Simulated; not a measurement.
# Run report: C2H8N2, molecular dynamics (part 1 of 2)

C2H8N2, computed with RKS r2SCAN-d3bjatm/6-31G*.

The geometry comes from this level: PBE0-D4/def2-TZVP. Figures and captions count atoms from 1; the log counts them from 0 in places.

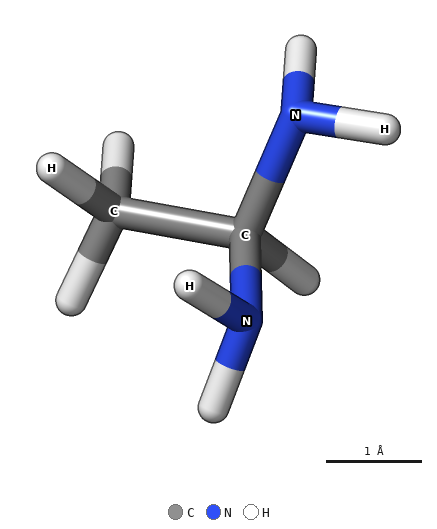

*The starting structure (stick view, seen at a tilt).*

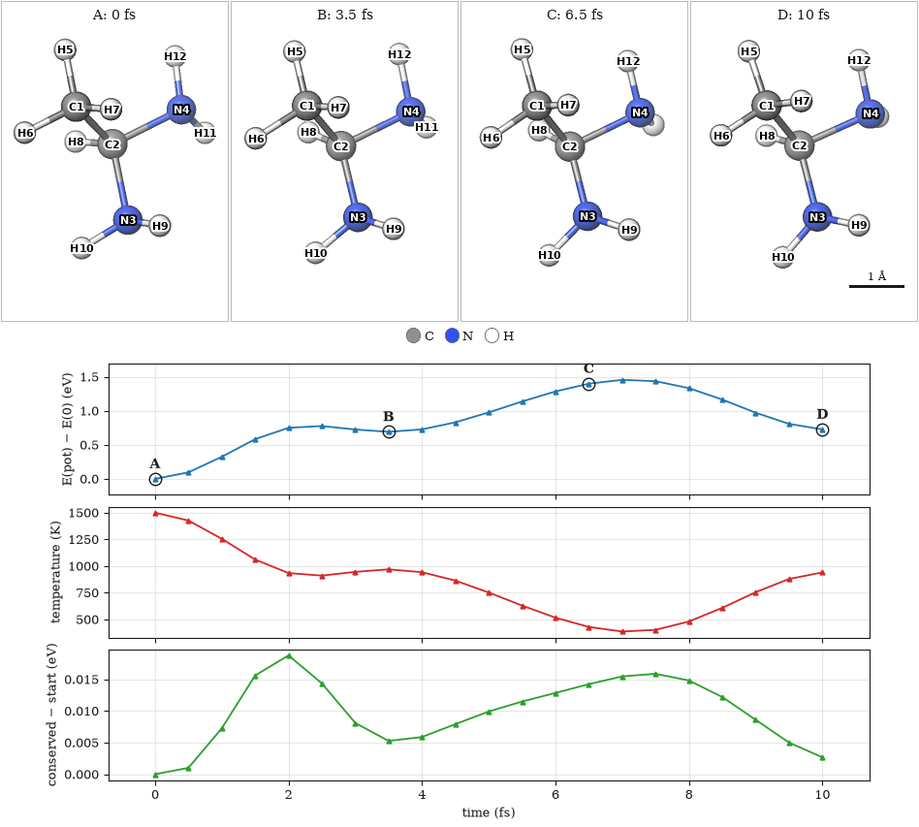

*Frames of the molecular dynamics (ball-and-stick, seen at a tilt) above the curves, on which the letters mark them.*

The trajectory kept here has 21 frames over 10 fs. The temperature starts at 1500 K, ranges from 386 to 1500 K and averages 616 K over the second half. The potential energy ends 0.727 eV above its first value. The conserved quantity stays within 0.019 eV. After an unweighted best fit of the last frame on the first, the root-mean-square displacement is 0.22 Å, and H12 has moved furthest (0.42 Å).

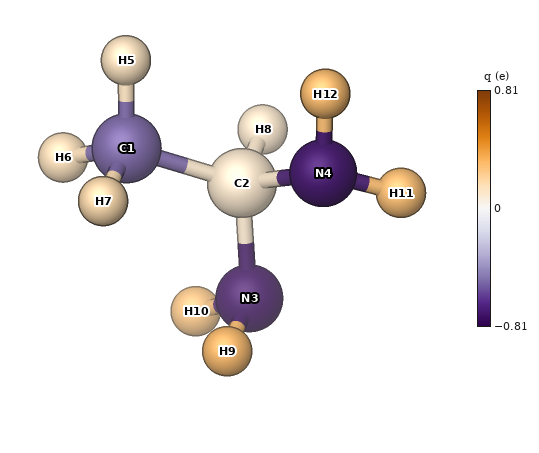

*Mulliken charges, as the colour of each atom (ball-and-stick view, seen at a tilt; atoms are numbered from 1 in the order of the input).*

By element: C −0.53 to +0.12, N −0.77 to −0.72 and H +0.14 to +0.34 e.

The input and output of the run follow.

## The input
```yaml
crystal:
  periodic: [false, false, false]
  atoms:
    - {symbol: C, position_ang: [-0.592177, 0.993157, -0.451670]}
    - {symbol: C, position_ang: [-0.132717, -0.268652, 0.262932]}
    - {symbol: N, position_ang: [1.026313, -0.098198, 1.118115]}
    - {symbol: N, position_ang: [0.238225, -1.261501, -0.726079]}
    - {symbol: H, position_ang: [-1.476960, 0.806112, -1.068272]}
    - {symbol: H, position_ang: [-0.848375, 1.771427, 0.270948]}
    - {symbol: H, position_ang: [0.205626, 1.362060, -1.101671]}
    - {symbol: H, position_ang: [-0.949729, -0.605209, 0.923798]}
    - {symbol: H, position_ang: [1.798816, 0.256415, 0.563725]}
    - {symbol: H, position_ang: [0.833982, 0.572320, 1.851800]}
    - {symbol: H, position_ang: [0.507525, -2.119941, -0.261319]}
    - {symbol: H, position_ang: [-0.533430, -1.463391, -1.348409]}
basis:
  gaussian: {orbitals: "6-31G*"}
hamiltonian: {xc: {name: r2SCAN}, dispersion: d3bjatm}
md: {timestep: 0.5 fs, n_steps: 20, ensemble: nve, temperature: 1500, initial_velocities: maxwell_boltzmann, seed: 834}
```

Launched with:
```bash
dft run in.yaml --threads 2 --pin off --events-out ev --progress --plain --max-ram 4352MiB
```

## Output
```
Functional definition: r2SCAN
  name "r2SCAN"
  cite "Furness, Kaplan, Ning, Perdew & Sun, J. Phys. Chem. Lett. 11, 8208 (2020) doi:10.1021/acs.jpclett.0c02405"
  cite "Furness, Kaplan, Ning, Perdew & Sun, J. Phys. Chem. Lett. 11, 9248 (2020) doi:10.1021/acs.jpclett.0c03077"
  parent r2scan
  parameter k0 = 0.174
  parameter k1 = 0.065
  parameter a1 = 4.9479
  exchange = r2scan_x(k0 = k0, k1 = k1, a1 = a1)
  correlation = r2scan_c
1054 factors; their error is unknown
mean field evaluation 1: about -5170.6998 eV, gradient 7.0e1 eV
mean field evaluation 2: about -5161.1880 eV, gradient 9.4e1 eV
mean field evaluation 4: about -5180.9581 eV, gradient 3.4e0 eV
mean field evaluation 8: about -5180.9848 eV, gradient 6.9e-2 eV
mean field evaluation 16: about -5180.9155 eV, gradient 5.8e-5 eV
mean field -5180.91553576 eV, -190.3951341886 hartree, gradient 5.8e-5 eV, S^2 0.000000; 0 other end points of the search recorded, 0 dependent functions left out
the calculation of the forces begins
reference -5180.91554204 eV, -190.3951344194 hartree; 17, 17 occupied and 59, 59 virtual orbitals, 1054 factors
md step     0: t =     0.00 fs  T =  1500.0 K  F+E_penalty+E_count = -5180.97191866 eV  E_kin = 1.938900 eV  conserved = -5179.03301868 eV  (26 SCF iters)
these checks for a lower state are left out or cut short: starts, cluster_reference, orbital_swaps, neighbouring_geometries, increment
1054 factors; their error is unknown
mean field -5180.81917560 eV, -190.3915930179 hartree, gradient 1.7e-5 eV, S^2 0.000000; 0 other end points of the search recorded, 0 dependent functions left out
[... from here on the field's lines of each further geometry are left out, up to the last ...]
md step     1: t =     0.50 fs  T =  1426.3 K  F+E_penalty+E_count = -5180.87561156 eV  E_kin = 1.843605 eV  conserved = -5179.03200664 eV  (28 SCF iters)
md step     2: t =     1.00 fs  T =  1254.9 K  F+E_penalty+E_count = -5180.64777413 eV  E_kin = 1.622020 eV  conserved = -5179.02575427 eV  (28 SCF iters)
md step     3: t =     1.50 fs  T =  1060.5 K  F+E_penalty+E_count = -5180.38826521 eV  E_kin = 1.370852 eV  conserved = -5179.01741347 eV  (28 SCF iters)
md step     4: t =     2.00 fs  T =   934.1 K  F+E_penalty+E_count = -5180.22159204 eV  E_kin = 1.207354 eV  conserved = -5179.01423805 eV  (29 SCF iters)
md step     5: t =     2.50 fs  T =   910.3 K  F+E_penalty+E_count = -5180.19533864 eV  E_kin = 1.176673 eV  conserved = -5179.01866528 eV  (29 SCF iters)
md step     6: t =     3.00 fs  T =   945.3 K  F+E_penalty+E_count = -5180.24680700 eV  E_kin = 1.221895 eV  conserved = -5179.02491180 eV  (29 SCF iters)
md step     7: t =     3.50 fs  T =   969.2 K  F+E_penalty+E_count = -5180.28048412 eV  E_kin = 1.252727 eV  conserved = -5179.02775731 eV  (29 SCF iters)
md step     8: t =     4.00 fs  T =   942.2 K  F+E_penalty+E_count = -5180.24504234 eV  E_kin = 1.217908 eV  conserved = -5179.02713401 eV  (29 SCF iters)
md step     9: t =     4.50 fs  T =   863.5 K  F+E_penalty+E_count = -5180.14128149 eV  E_kin = 1.116177 eV  conserved = -5179.02510446 eV  (29 SCF iters)
md step    10: t =     5.00 fs  T =   751.9 K  F+E_penalty+E_count = -5179.99506201 eV  E_kin = 0.971955 eV  conserved = -5179.02310664 eV  (29 SCF iters)
md step    11: t =     5.50 fs  T =   629.7 K  F+E_penalty+E_count = -5179.83545089 eV  E_kin = 0.813920 eV  conserved = -5179.02153066 eV  (29 SCF iters)
md step    12: t =     6.00 fs  T =   516.2 K  F+E_penalty+E_count = -5179.68745562 eV  E_kin = 0.667286 eV  conserved = -5179.02017008 eV  (30 SCF iters)
md step    13: t =     6.50 fs  T =   429.3 K  F+E_penalty+E_count = -5179.57374883 eV  E_kin = 0.554963 eV  conserved = -5179.01878625 eV  (30 SCF iters)
md step    14: t =     7.00 fs  T =   386.4 K  F+E_penalty+E_count = -5179.51707976 eV  E_kin = 0.499523 eV  conserved = -5179.01755704 eV  (30 SCF iters)
md step    15: t =     7.50 fs  T =   402.0 K  F+E_penalty+E_count = -5179.53682295 eV  E_kin = 0.519681 eV  conserved = -5179.01714177 eV  (30 SCF iters)
md step    16: t =     8.00 fs  T =   480.3 K  F+E_penalty+E_count = -5179.63901694 eV  E_kin = 0.620815 eV  conserved = -5179.01820167 eV  (29 SCF iters)
md step    17: t =     8.50 fs  T =   608.1 K  F+E_penalty+E_count = -5179.80686608 eV  E_kin = 0.786049 eV  conserved = -5179.02081743 eV  (46 SCF iters)
md step    18: t =     9.00 fs  T =   754.7 K  F+E_penalty+E_count = -5179.99996504 eV  E_kin = 0.975555 eV  conserved = -5179.02440983 eV  (29 SCF iters)
md step    19: t =     9.50 fs  T =   878.6 K  F+E_penalty+E_count = -5180.16372110 eV  E_kin = 1.135709 eV  conserved = -5179.02801219 eV  (28 SCF iters)
the calculation of the forces begins
reference -5180.18864343 eV, -190.3684213879 hartree; 17, 17 occupied and 59, 59 virtual orbitals, 1054 factors
1054 factors; their error is unknown
mean field evaluation 192: about -5180.0951 eV, gradient 8.4e0 eV
mean field -5180.18863710 eV, -190.3684211556 hartree, gradient 2.2e-5 eV, S^2 0.000000; 1 other end points of the search recorded, 0 dependent functions left out
the calculation of the forces begins
reference -5180.18864343 eV, -190.3684213879 hartree; 17, 17 occupied and 59, 59 virtual orbitals, 1054 factors
md step    20: t =    10.00 fs  T =   940.0 K  F+E_penalty+E_count = -5180.24534693 eV  E_kin = 1.215008 eV  conserved = -5179.03033879 eV  (46 SCF iters)
Total energy: -5180.24535325 eV, -190.3705054356 hartree
Atom 0 at    -0.606463     0.950182    -0.479272 Å, force    -0.871871     0.034915    -0.462454 eV/Å
Atom 1 at    -0.144943    -0.251793     0.309430 Å, force     0.490651    -0.086175    -1.829430 eV/Å
Atom 2 at     1.003384    -0.087697     1.058223 Å, force    -0.257608    -0.157368     2.956677 eV/Å
Atom 3 at     0.302680    -1.218878    -0.676760 Å, force    -1.391698    -0.670350    -1.529260 eV/Å
Atom 4 at    -1.593656     0.727672    -0.937723 Å, force     0.327585     0.333492    -0.051694 eV/Å
Atom 5 at    -0.719897     1.740930     0.212511 Å, force    -0.465857     1.305722     0.847315 eV/Å
Atom 6 at     0.102725     1.309859    -1.234811 Å, force     0.126883    -0.422262    -0.055248 eV/Å
Atom 7 at    -0.997694    -0.653670     0.841619 Å, force    -0.364026     0.117280     1.029728 eV/Å
Atom 8 at     1.835474    -0.021495     0.558643 Å, force     1.493428     0.210290    -0.915838 eV/Å
Atom 9 at     0.989597     0.246012     1.996560 Å, force    -0.018240     0.507781     0.425077 eV/Å
Atom 10 at     0.064869    -2.119736    -0.266829 Å, force     0.391456    -0.449235    -0.208362 eV/Å
Atom 11 at    -0.405106    -1.076792    -1.417604 Å, force     0.539298    -0.724089    -0.206511 eV/Å
Dipole moment:    -0.238095     0.049024     0.143522 e Å
```

## Trajectory as extended XYZ (Å, eV, eV/Å), 21 frames, from step=0 to step=20
```
12
Properties=species:S:1:pos:R:3:forces:R:3 step=0 time_fs=0.0 energy=-5180.97192 temperature=1500.0
C    -0.5922    0.9932   -0.4517   -0.0365   0.0806  -0.0783
C    -0.1327   -0.2687    0.2629   -0.1194  -0.0687   0.0465
N     1.0263   -0.0982    1.1181    0.1482  -0.3836   0.1858
N     0.2382   -1.2615   -0.7261    0.3751   0.1522  -0.2563
H    -1.4770    0.8061   -1.0683   -0.1357  -0.0014  -0.1026
H    -0.8484    1.7714    0.2709   -0.0428   0.1111   0.1040
H     0.2056    1.3621   -1.1017    0.1092   0.0373  -0.0942
H    -0.9497   -0.6052    0.9238   -0.1461  -0.0101   0.1752
H     1.7988    0.2564    0.5637    0.1286   0.1197  -0.1693
H     0.8340    0.5723    1.8518   -0.0729   0.1991   0.1382
H     0.5075   -2.1199   -0.2613    0.0126  -0.1821   0.1507
H    -0.5334   -1.4634   -1.3484   -0.2202  -0.0541  -0.0996
12
Properties=species:S:1:pos:R:3:forces:R:3 step=1 time_fs=0.5 energy=-5180.87561 temperature=1426.3
C    -0.5931    0.9879   -0.4555    0.1972   0.7139   0.6371
C    -0.1312   -0.2668    0.2691   -0.2363  -0.1325  -0.3654
N     1.0236   -0.0973    1.1102   -0.3765  -0.6683   1.0121
N     0.2434   -1.2606   -0.7203   -0.8674   1.8075  -1.8592
H    -1.4736    0.7958   -1.0547   -0.4766  -0.0066  -0.3207
H    -0.8334    1.7848    0.2821   -0.0196  -0.3368  -0.3109
H     0.1996    1.3720   -1.1046    0.1041  -0.0766  -0.1123
H    -0.9638   -0.6222    0.9011   -0.0326   0.1115   0.3233
H     1.7964    0.2370    0.5794    0.7403   0.3986  -0.6947
H     0.8442    0.5543    1.8626   -0.0889   0.1989   0.1473
H     0.4743   -2.0902   -0.2713    0.5117  -2.0459   1.0822
H    -0.5474   -1.4365   -1.3634    0.5445   0.0363   0.4612
12
Properties=species:S:1:pos:R:3:forces:R:3 step=2 time_fs=1.0 energy=-5180.64777 temperature=1254.9
C    -0.5940    0.9828   -0.4591    0.4562   1.2810   1.2587
C    -0.1297   -0.2649    0.2753   -0.4000  -0.2102  -0.7654
N     1.0208   -0.0965    1.1025   -0.8694  -0.8668   1.8455
N     0.2484   -1.2594   -0.7149   -1.8699   3.6764  -3.4424
H    -1.4714    0.7855   -1.0420   -0.7968  -0.0111  -0.5178
H    -0.8184    1.7973    0.2926   -0.0290  -0.7186  -0.6624
H     0.1938    1.3817   -1.1078    0.0868  -0.1920  -0.1211
H    -0.9780   -0.6389    0.8791    0.1057   0.2413   0.4496
H     1.7958    0.2186    0.5934    1.3322   0.6314  -1.1701
H     0.8541    0.5367    1.8737   -0.0960   0.1640   0.1122
H     0.4422   -2.0654   -0.2788    0.9098  -4.0498   2.0892
H    -0.5600   -1.4096   -1.3774    1.1703   0.0543   0.9240
12
Properties=species:S:1:pos:R:3:forces:R:3 step=3 time_fs=1.5 energy=-5180.38826 temperature=1060.5
C    -0.5949    0.9780   -0.4625    0.6908   1.7568   1.7491
C    -0.1283   -0.2631    0.2813   -0.6060  -0.2975  -1.1484
N     1.0179   -0.0959    1.0951   -1.1875  -0.9424   2.5915
N     0.2531   -1.2576   -0.7100   -2.4511   5.1216  -4.6540
H    -1.4712    0.7752   -1.0304   -1.0536  -0.0065  -0.6683
H    -0.8036    1.8081    0.3014   -0.0671  -1.0191  -0.9370
H     0.1881    1.3909   -1.1112    0.0611  -0.3063  -0.1235
H    -0.9920   -0.6550    0.8582    0.2607   0.3760   0.5580
H     1.7984    0.2017    0.6046    1.7664   0.7695  -1.5094
H     0.8639    0.5196    1.8851   -0.0976   0.1069   0.0378
H     0.4123   -2.0502   -0.2812    1.0570  -5.5746   2.8427
H    -0.5698   -1.3825   -1.3891    1.6270   0.0153   1.2614
12
Properties=species:S:1:pos:R:3:forces:R:3 step=4 time_fs=2.0 energy=-5180.22159 temperature=934.1
C    -0.5955    0.9736   -0.4656    0.8495   2.1272   2.0865
C    -0.1270   -0.2614    0.2870   -0.8460  -0.3882  -1.5096
N     1.0148   -0.0954    1.0881   -1.1955  -0.8760   3.1677
N     0.2574   -1.2549   -0.7059   -2.5575   5.4435  -5.1340
H    -1.4734    0.7648   -1.0205   -1.2070   0.0163  -0.7502
H    -0.7888    1.8165    0.3081   -0.1272  -1.2348  -1.1325
H     0.1827    1.3994   -1.1150    0.0320  -0.4167  -0.1231
H    -1.0053   -0.6703    0.8387    0.4212   0.5114   0.6533
H     1.8052    0.1866    0.6122    1.9116   0.7806  -1.6452
H     0.8734    0.5027    1.8966   -0.0971   0.0411  -0.0649
H     0.3850   -2.0484   -0.2769    0.9011  -5.9433   2.9812
H    -0.5758   -1.3554   -1.3978    1.9150  -0.0612   1.4707
12
Properties=species:S:1:pos:R:3:forces:R:3 step=5 time_fs=2.5 energy=-5180.19534 temperature=910.3
C    -0.5961    0.9695   -0.4682    0.8939   2.3854   2.2644
C    -0.1258   -0.2597    0.2925   -1.1052  -0.4782  -1.8448
N     1.0115   -0.0951    1.0817   -0.8306  -0.6816   3.5384
N     0.2612   -1.2513   -0.7028   -2.3262   4.4456  -4.7962
H    -1.4785    0.7545   -1.0123   -1.2297   0.0639  -0.7517
H    -0.7744    1.8219    0.3120   -0.2024  -1.3683  -1.2521
H     0.1773    1.4069   -1.1191    0.0044  -0.5200  -0.1234
H    -1.0176   -0.6843    0.8207    0.5755   0.6420   0.7392
H     1.8165    0.1734    0.6159    1.7055   0.6668  -1.5617
H     0.8827    0.4859    1.9079   -0.0972  -0.0208  -0.1816
H     0.3598   -2.0608   -0.2654    0.5634  -4.9748   2.4093
H    -0.5771   -1.3284   -1.4029    2.0486  -0.1601   1.5602
```

Run time: the run behind this (12 atoms in its input) took 49 s of wall time on 2 threads of Intel Xeon Platinum 8259CL. The host was shared, and the program was a development build.
